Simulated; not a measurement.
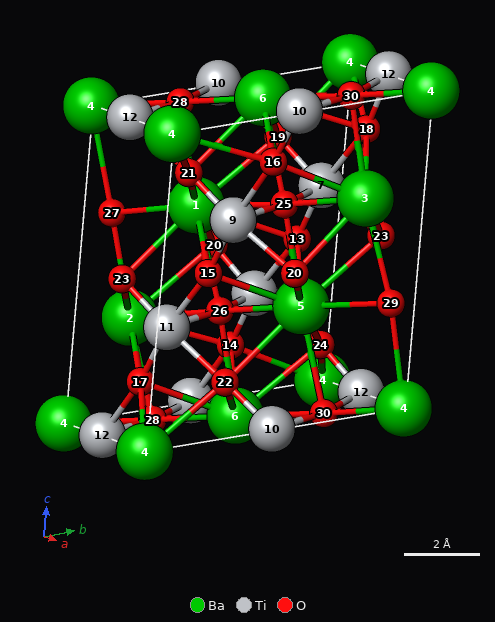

**Figure 1.** The structure as given in the input (ball-and-stick view of the cell of the calculation, seen slightly off an axis; atoms are numbered from 1 in the order of the input).

Run report: BaTiO3, geometry relaxation (part 1 of 3)

BaTiO3 (P1, 30 atoms in the cell), computed with DFT PBE, scalar-relativistic, plane waves, PAW, no spin polarisation.

The structure derives from a Materials Project entry. It belongs to a series of runs on one base structure; here: the perfect supercell shaken and relaxed. Figures and captions count atoms from 1; the log counts them from 0 in places.

## The program's output
```
Engine: dft, x86_64-unknown-linux-gnu
Pseudopotentials: kind: paw
Pseudopotential: Ba, paw, valence charge 10, recommended cutoff 420 eV (normal), Ba.paw
Pseudopotential: Ti, paw, valence charge 12, recommended cutoff 420 eV (normal), Ti.paw
Pseudopotential: O, paw, valence charge 6, recommended cutoff 420 eV (normal), O.paw
Functional definition: PBE
  parameter kappa = 0.804
  parameter beta = 0.06672455060314922
  exchange = pbe_x(kappa = kappa, mu = beta*pi^2/3)
  correlation = pbe_c(beta = beta)
Crystal: 30 atoms, lattice volume = 401.704 Å³
Basis set: ecut = 420 eV, 7865 PW (Γ), exchange–correlation on 96×96×128 points (8 copies of the dense FFT grid, shifted against one another)
Bands: 150, of which v1, the nominal top of the filled ones, is band 120 counted from 1 (119 counted from 0)
Symmetry: 1 space group operations
Space group: P1 (ITA 1), of the structure as read, at distance tolerance 7.4e-5 Å
k-points: 4 of 8 (time reversal used)
Non-local potential: Ba, projectors of the file, l = 0: 3, l = 1: 2, l = 2: 2, l = 3: 2
Non-local potential: Ti, projectors of the file, l = 0: 3, l = 1: 2, l = 2: 3, l = 3: 1
Non-local potential: O, projectors of the file, l = 0: 2, l = 1: 2, l = 2: 1
PAW form: soft (Blöchl's): semilocal exchange-correlation on the pseudo side does not see the compensation charge
PAW one-centre angular grid: Ba, 194 points (default); XC on 64 Gauss nodes
PAW one-centre angular grid: Ti, 590 points (default); XC on 64 Gauss nodes
PAW one-centre angular grid: O, 110 points (default); XC on 64 Gauss nodes
Initial density: superposition of atomic densities (neutral atoms: chi_scale 0, normalization atom), corrected by the library's trained network
Initial wavefunctions: pseudopotential atomic-orbital guess
Functional: x = pbe(κ = 0.804, μ = 0.2195149727645171), c = pbe(β = 0.06672455060314922)
SCF iter   1: F=—  HF=-60957.238686 eV  |F-HF|=—  |Δ(HF+E_count)|=         —  Δρ=1.57e-3  dr2=7.40e-3  ethr=1.77e-3  ⟨swp⟩=6.0  Hψ=2485  notcnv=0  defer=17
preconditioner: auto → Resta (q_TF=auto, 2.504 Å⁻¹)  ε∞=5.5  [insulator: Δε(μ)=2.473 eV  Ē_g=12.042 eV  σ=0.020 eV  W_gap=1.00  n_scr=102 (ndim 8)  ℏωp=25.7 eV  f_vac=0.000  D(μ)=0.00/eV (n_scr^D=0)  ε∞_Penn≈5.5]
SCF iter   2: F=—  HF=-60957.238248 eV  |F-HF|=—  |Δ(HF+E_count)|=   4.37e-4  Δρ=7.52e-4  dr2=1.53e-3  ethr=3.09e-6  ⟨swp⟩=2.0  Hψ=1190  notcnv=0  defer=58
SCF iter   3: F=—  HF=-60957.239498 eV  |F-HF|=—  |Δ(HF+E_count)|=   1.25e-3  Δρ=1.50e-4  dr2=1.45e-4  ethr=6.39e-7  ⟨swp⟩=2.0  Hψ=721  notcnv=0  defer=58
iter 4 did not close the SCF: its close was put off for the readings that it lacked (scf_convergence_deferred on its scf_iter line)
SCF iter   4: F=-60957.239508 eV  HF=-60957.239509 eV  |F-HF|=1.15e-6  |Δ(HF+E_count)|=   1.12e-5  Δρ=4.60e-5  dr2=9.20e-6  ethr=6.03e-8  ⟨swp⟩=2.0  Hψ=974  notcnv=0  defer=58
iter 5 did not close the SCF: its close was put off for the readings that it lacked (scf_convergence_deferred on its scf_iter line)
SCF iter   5: F=-60957.239511 eV  HF=-60957.239511 eV  |F-HF|=3.61e-7  |Δ(HF+E_count)|=   1.75e-6  Δρ=1.59e-5  dr2=9.14e-7  ethr=3.83e-9  ⟨swp⟩=2.0  Hψ=986  notcnv=0  defer=58
SCF iter   6: F=-60957.239511 eV  HF=-60957.239511 eV  |F-HF|=7.23e-9  |Δ(HF+E_count)|=   3.31e-8  Δρ=4.14e-6  dr2=7.12e-8  ethr=3.81e-10  ⟨swp⟩=9.8  Hψ=2789  notcnv=0
SCF 1 converged in 6 iterations: F = -60957.239511 eV  dr2 = 7.12e-8
  greatest PAW one-centre occupation: 0.999 electrons in one spin orbital (limit 2), on the Ti atom at site 11 (counted from 0), in its partial waves of l = 0
relax step   1: F+E_penalty+E_count = -60957.23951128 eV  Δ(F+E_penalty+E_count) = +0.000e0 eV  max|allowed force component| = 1.596e0 eV/Å  Δτ_max = 0.0000 Å  (6 SCF iters, dr2 threshold 2.25e-5 eV, accepted)
Initial density: handed on by an earlier stage of this run
Initial wavefunctions: those handed on with the density
iter 1 solved again at ethr=4.42e-4 eV; its pass at ethr=3.10e-3 eV (dr2=1.06e0 eV) is discarded
SCF iter   1: F=—  HF=-60957.782116 eV  |F-HF|=—  |Δ(HF+E_count)|=         —  Δρ=1.20e-2  dr2=1.08e0  ethr=4.42e-4  ⟨swp⟩=1.0  Hψ=2176  notcnv=0  defer=87
preconditioner: auto → Resta (q_TF=auto, 2.504 Å⁻¹)  ε∞=5.5  [insulator: Δε(μ)=2.543 eV  Ē_g=12.046 eV  σ=0.020 eV  W_gap=1.00  n_scr=102 (ndim 8)  ℏωp=25.7 eV  f_vac=0.000  D(μ)=0.00/eV (n_scr^D=0)  ε∞_Penn≈5.5]
SCF iter   2: F=—  HF=-60957.604258 eV  |F-HF|=—  |Δ(HF+E_count)|=   1.78e-1  Δρ=5.30e-3  dr2=2.79e-1  ethr=4.42e-4  ⟨swp⟩=2.8  Hψ=757  notcnv=0  defer=87
SCF iter   3: F=—  HF=-60957.538289 eV  |F-HF|=—  |Δ(HF+E_count)|=   6.60e-2  Δρ=1.09e-3  dr2=1.18e-2  ethr=1.16e-4  ⟨swp⟩=3.5  Hψ=817  notcnv=0  defer=100
SCF iter   4: F=—  HF=-60957.537031 eV  |F-HF|=—  |Δ(HF+E_count)|=   1.26e-3  Δρ=3.96e-4  dr2=6.98e-4  ethr=4.90e-6  ⟨swp⟩=3.2  Hψ=1018  notcnv=0  defer=91
SCF iter   5: F=—  HF=-60957.537150 eV  |F-HF|=—  |Δ(HF+E_count)|=   1.18e-4  Δρ=8.21e-5  dr2=2.68e-5  ethr=2.91e-7  ⟨swp⟩=2.0  Hψ=989  notcnv=0  defer=91
SCF iter   6: F=-60957.537168 eV  HF=-60957.537169 eV  |F-HF|=7.84e-7  |Δ(HF+E_count)|=   1.91e-5  Δρ=3.58e-5  dr2=3.74e-6  ethr=1.12e-8  ⟨swp⟩=11.5  Hψ=2588  notcnv=0
SCF 2 converged in 6 iterations: F = -60957.537168 eV  dr2 = 3.74e-6
  greatest PAW one-centre occupation: 0.999 electrons in one spin orbital (limit 2), on the Ti atom at site 9 (counted from 0), in its partial waves of l = 0
relax step   2: F+E_penalty+E_count = -60957.53716794 eV  Δ(F+E_penalty+E_count) = -2.977e-1 eV  max|allowed force component| = 1.035e0 eV/Å  Δτ_max = 0.1972 Å  (6 SCF iters, dr2 threshold 1.00e-4 eV, accepted)
SCF iter   1: F=—  HF=-60957.899951 eV  |F-HF|=—  |Δ(HF+E_count)|=         —  Δρ=7.93e-3  dr2=4.33e-1  ethr=1.65e-3  ⟨swp⟩=4.0  Hψ=1218  notcnv=0  defer=53
preconditioner: auto → Resta (q_TF=auto, 2.504 Å⁻¹)  ε∞=5.6  [insulator: Δε(μ)=2.588 eV  Ē_g=12.007 eV  σ=0.020 eV  W_gap=1.00  n_scr=102 (ndim 8)  ℏωp=25.7 eV  f_vac=0.000  D(μ)=0.00/eV (n_scr^D=0)  ε∞_Penn≈5.6]
SCF iter   2: F=—  HF=-60957.822083 eV  |F-HF|=—  |Δ(HF+E_count)|=   7.79e-2  Δρ=3.80e-3  dr2=1.24e-1  ethr=1.80e-4  ⟨swp⟩=2.0  Hψ=715  notcnv=0  defer=97
SCF iter   3: F=—  HF=-60957.789900 eV  |F-HF|=—  |Δ(HF+E_count)|=   3.22e-2  Δρ=7.13e-4  dr2=3.41e-3  ethr=5.15e-5  ⟨swp⟩=3.2  Hψ=831  notcnv=0  defer=97
SCF iter   4: F=—  HF=-60957.790287 eV  |F-HF|=—  |Δ(HF+E_count)|=   3.87e-4  Δρ=2.63e-4  dr2=3.33e-4  ethr=1.42e-6  ⟨swp⟩=2.5  Hψ=916  notcnv=0  defer=97
iter 5 did not close the SCF: its close was put off for the readings that it lacked (scf_convergence_deferred on its scf_iter line)
SCF iter   5: F=-60957.790338 eV  HF=-60957.790341 eV  |F-HF|=3.07e-6  |Δ(HF+E_count)|=   5.40e-5  Δρ=7.86e-5  dr2=2.15e-5  ethr=1.39e-7  ⟨swp⟩=2.0  Hψ=887  notcnv=0  defer=97
SCF iter   6: F=-60957.790347 eV  HF=-60957.790347 eV  |F-HF|=2.24e-7  |Δ(HF+E_count)|=   5.80e-6  Δρ=2.78e-5  dr2=2.35e-6  ethr=8.97e-9  ⟨swp⟩=11.0  Hψ=2629  notcnv=0
SCF 3 converged in 6 iterations: F = -60957.790347 eV  dr2 = 2.35e-6
  greatest PAW one-centre occupation: 0.999 electrons in one spin orbital (limit 2), on the Ti atom at site 6 (counted from 0), in its partial waves of l = 0
relax step   3: F+E_penalty+E_count = -60957.79034687 eV  Δ(F+E_penalty+E_count) = -2.532e-1 eV  max|allowed force component| = 3.818e-2 eV/Å  Δτ_max = 0.1115 Å  (6 SCF iters, dr2 threshold 6.69e-5 eV, accepted)
iter 1 solved again at ethr=9.73e-10 eV; its pass at ethr=3.10e-3 eV (dr2=2.34e-6 eV) is discarded
SCF iter   1: F=—  HF=-60957.790072 eV  |F-HF|=—  |Δ(HF+E_count)|=         —  Δρ=2.78e-5  dr2=2.35e-6  ethr=9.73e-10  ⟨swp⟩=1.0  Hψ=1416  notcnv=0
preconditioner: auto → Resta (q_TF=auto, 2.504 Å⁻¹)  ε∞=5.6  [insulator: Δε(μ)=2.590 eV  Ē_g=11.976 eV  σ=0.020 eV  W_gap=1.00  n_scr=102 (ndim 8)  ℏωp=25.7 eV  f_vac=0.000  D(μ)=0.00/eV (n_scr^D=0)  ε∞_Penn≈5.6]
SCF iter   2: F=—  HF=-60957.790347 eV  |F-HF|=—  |Δ(HF+E_count)|=   2.75e-4  Δρ=1.23e-5  dr2=6.07e-7  ethr=9.73e-10  ⟨swp⟩=2.0  Hψ=893  notcnv=0
SCF iter   3: F=—  HF=-60957.790348 eV  |F-HF|=—  |Δ(HF+E_count)|=   5.86e-7  Δρ=5.02e-6  dr2=1.31e-7  ethr=2.53e-10  ⟨swp⟩=2.0  Hψ=762  notcnv=0
iter 4 did not close the SCF: its close was put off for the readings that it lacked (scf_convergence_deferred on its scf_iter line)
SCF iter   4: F=-60957.790348 eV  HF=-60957.790348 eV  |F-HF|=4.07e-10  |Δ(HF+E_count)|=   1.42e-7  Δρ=6.68e-7  dr2=2.49e-9  ethr=5.45e-11  ⟨swp⟩=2.0  Hψ=893  notcnv=0
iter 5 did not close the SCF: its close was put off for the readings that it lacked (scf_convergence_deferred on its scf_iter line)
SCF iter   5: F=-60957.790348 eV  HF=-60957.790348 eV  |F-HF|=8.73e-11  |Δ(HF+E_count)|=  4.44e-10  Δρ=2.56e-7  dr2=2.00e-10  ethr=1.04e-12  ⟨swp⟩=2.0  Hψ=978  notcnv=0
SCF iter   6: F=-60957.790348 eV  HF=-60957.790348 eV  |F-HF|=0.00e0  |Δ(HF+E_count)|=  7.28e-12  Δρ=4.94e-8  dr2=1.06e-11  ethr=1.00e-12  ⟨swp⟩=2.8  Hψ=1409  notcnv=0
SCF 4 converged in 6 iterations: F = -60957.790348 eV  dr2 = 1.06e-11
relax step   4: F+E_penalty+E_count = -60957.79034786 eV  Δ(F+E_penalty+E_count) = -9.890e-7 eV  max|allowed force component| = 3.813e-2 eV/Å  Δτ_max = 0.0000 Å  (6 SCF iters, accepted)
SCF iter   1: F=—  HF=-60957.792776 eV  |F-HF|=—  |Δ(HF+E_count)|=         —  Δρ=1.50e-3  dr2=7.22e-3  ethr=5.20e-5  ⟨swp⟩=3.0  Hψ=1169  notcnv=0  defer=94
preconditioner: auto → Resta (q_TF=auto, 2.504 Å⁻¹)  ε∞=5.6  [insulator: Δε(μ)=2.603 eV  Ē_g=11.982 eV  σ=0.020 eV  W_gap=1.00  n_scr=102 (ndim 8)  ℏωp=25.7 eV  f_vac=0.000  D(μ)=0.00/eV (n_scr^D=0)  ε∞_Penn≈5.6]
SCF iter   2: F=—  HF=-60957.791083 eV  |F-HF|=—  |Δ(HF+E_count)|=   1.69e-3  Δρ=8.02e-4  dr2=2.27e-3  ethr=3.01e-6  ⟨swp⟩=1.8  Hψ=695  notcnv=0  defer=94
SCF iter   3: F=—  HF=-60957.790429 eV  |F-HF|=—  |Δ(HF+E_count)|=   6.54e-4  Δρ=8.98e-5  dr2=2.14e-5  ethr=9.48e-7  ⟨swp⟩=2.0  Hψ=906  notcnv=0  defer=94
SCF iter   4: F=—  HF=-60957.791221 eV  |F-HF|=—  |Δ(HF+E_count)|=   7.92e-4  Δρ=2.61e-5  dr2=2.21e-6  ethr=8.93e-9  ⟨swp⟩=2.0  Hψ=986  notcnv=0  defer=94
SCF iter   5: F=—  HF=-60957.791222 eV  |F-HF|=—  |Δ(HF+E_count)|=   4.76e-7  Δρ=6.66e-6  dr2=1.53e-7  ethr=9.20e-10  ⟨swp⟩=2.0  Hψ=960  notcnv=0  defer=94
SCF iter   6: F=-60957.791222 eV  HF=-60957.791222 eV  |F-HF|=4.13e-9  |Δ(HF+E_count)|=   7.41e-8  Δρ=2.21e-6  dr2=1.40e-8  ethr=4.17e-11  ⟨swp⟩=11.2  Hψ=2738  notcnv=0
SCF 5 converged in 6 iterations: F = -60957.791222 eV  dr2 = 1.40e-8
relax step   5: F+E_penalty+E_count = -60957.79122202 eV  Δ(F+E_penalty+E_count) = -8.742e-4 eV  max|allowed force component| = 3.454e-3 eV/Å  Δτ_max = 0.0209 Å  (6 SCF iters, accepted)
SCF iter   1: F=—  HF=-60957.790469 eV  |F-HF|=—  |Δ(HF+E_count)|=         —  Δρ=1.89e-4  dr2=1.14e-4  ethr=4.82e-7  ⟨swp⟩=2.0  Hψ=1136  notcnv=0  defer=68
preconditioner: auto → Resta (q_TF=auto, 2.504 Å⁻¹)  ε∞=5.6  [insulator: Δε(μ)=2.609 eV  Ē_g=11.987 eV  σ=0.020 eV  W_gap=1.00  n_scr=102 (ndim 8)  ℏωp=25.7 eV  f_vac=0.000  D(μ)=0.00/eV (n_scr^D=0)  ε∞_Penn≈5.6]
SCF iter   2: F=—  HF=-60957.790450 eV  |F-HF|=—  |Δ(HF+E_count)|=   1.91e-5  Δρ=1.01e-4  dr2=3.60e-5  ethr=4.75e-8  ⟨swp⟩=1.8  Hψ=695  notcnv=0  defer=68
SCF iter   3: F=—  HF=-60957.791229 eV  |F-HF|=—  |Δ(HF+E_count)|=   7.79e-4  Δρ=1.16e-5  dr2=3.47e-7  ethr=1.50e-8  ⟨swp⟩=2.0  Hψ=900  notcnv=0  defer=68
iter 4 did not close the SCF: its close was put off for the readings that it lacked (scf_convergence_deferred on its scf_iter line)
SCF iter   4: F=-60957.791229 eV  HF=-60957.791229 eV  |F-HF|=7.64e-10  |Δ(HF+E_count)|=   8.51e-8  Δρ=3.26e-6  dr2=3.43e-8  ethr=1.44e-10  ⟨swp⟩=2.0  Hψ=974  notcnv=0  defer=68
iter 5 did not close the SCF: its close was put off for the readings that it lacked (scf_convergence_deferred on its scf_iter line)
SCF iter   5: F=-60957.791229 eV  HF=-60957.791229 eV  |F-HF|=3.27e-10  |Δ(HF+E_count)|=   7.52e-9  Δρ=8.81e-7  dr2=2.61e-9  ethr=1.43e-11  ⟨swp⟩=2.0  Hψ=986  notcnv=0  defer=68
SCF iter   6: F=-60957.791229 eV  HF=-60957.791229 eV  |F-HF|=5.09e-11  |Δ(HF+E_count)|=   1.12e-9  Δρ=2.94e-7  dr2=2.51e-10  ethr=1.09e-12  ⟨swp⟩=7.2  Hψ=2123  notcnv=0
SCF 6 converged in 6 iterations: F = -60957.791229 eV  dr2 = 2.51e-10
  greatest PAW one-centre occupation: 0.999 electrons in one spin orbital (limit 2), on the Ti atom at site 7 (counted from 0), in its partial waves of l = 0
relax step   6: F+E_penalty+E_count = -60957.79122887 eV  Δ(F+E_penalty+E_count) = -6.848e-6 eV  max|allowed force component| = 4.412e-3 eV/Å  Δτ_max = 0.0027 Å  (6 SCF iters, accepted)
```

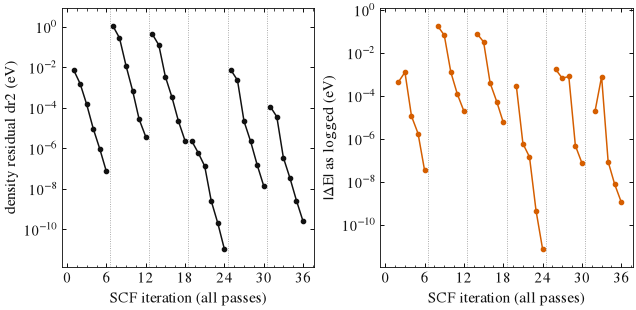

**Figure 2.** Convergence of the self-consistent field: density residual dr2 and size of the energy change against the SCF iteration. The dotted lines part the SCF passes of the relaxation: geometry steps, rejected trials and re-solves on a re-selected basis. The 6 passes take 6 iterations each, 36 in all.

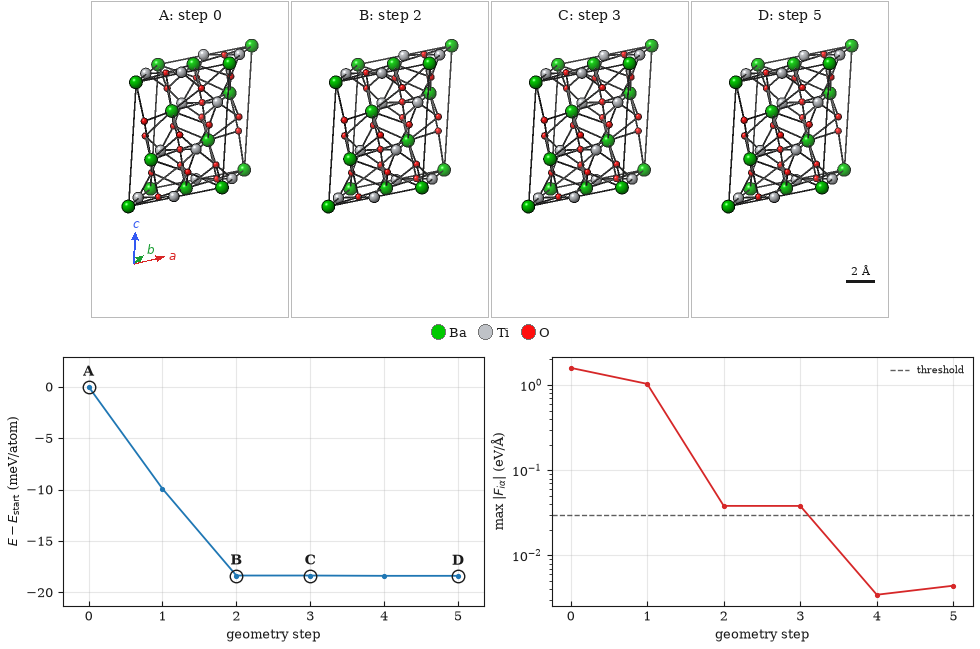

**Figure 3.** Frames of the relaxation (ball-and-stick view of the cell of the calculation, seen slightly off an axis) above the curves, on which the letters mark them (the first geometry is step 0 here and step 1 in the log).

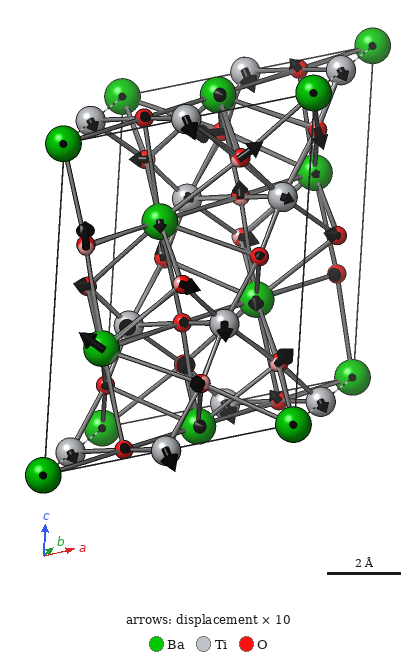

**Figure 4.** Start (faint) and end (solid) with the displacements as black arrows, magnified 10 times (ball-and-stick view of the cell of the calculation, seen slightly off an axis). The atom that moves furthest is O18 (0.13 Å). Largest moves by element: O 0.13 Å, Ba 0.09 Å, Ti 0.08 Å. The cell doesn't change. Among the contacts that change: Ba2–O24 2.647 → 2.798 Å, Ba5–O22 2.913 → 2.799 Å, Ti7–O18 2.382 → 2.269 Å, Ba1–O21 2.809 → 2.909 Å. Among the angles that change: O18–Ti12–O21 82.1° → 89.7°, Ti7–O18–Ti12 164.9° → 171.9°, Ti10–O22–Ti11 178.1° → 171.9°. The space group (tolerance 0.01 Å) goes from P1 (No. 1) to Cm (No. 8). Over 5 geometry steps the energy falls by 18.4 meV per atom. Largest force component: 1.6 eV/Å at the start, 0.0044 eV/Å at the end. (Atoms are counted from 1 in the order of the input.)

Run time: the PBE relaxation behind this (30 atoms in its input) needed 24 s (wall time) on 8 threads of Intel Xeon Platinum 8259CL (Skylake/Cascade Lake), with a peak memory of 1.5 GiB. Launch command: `dft run input.yaml --threads 8 --pin off --max-ram 16384MiB --backend cpu --events-out ev --progress --plain --runs-dir out`. The host was shared, so the time is rough. The program was a development build.
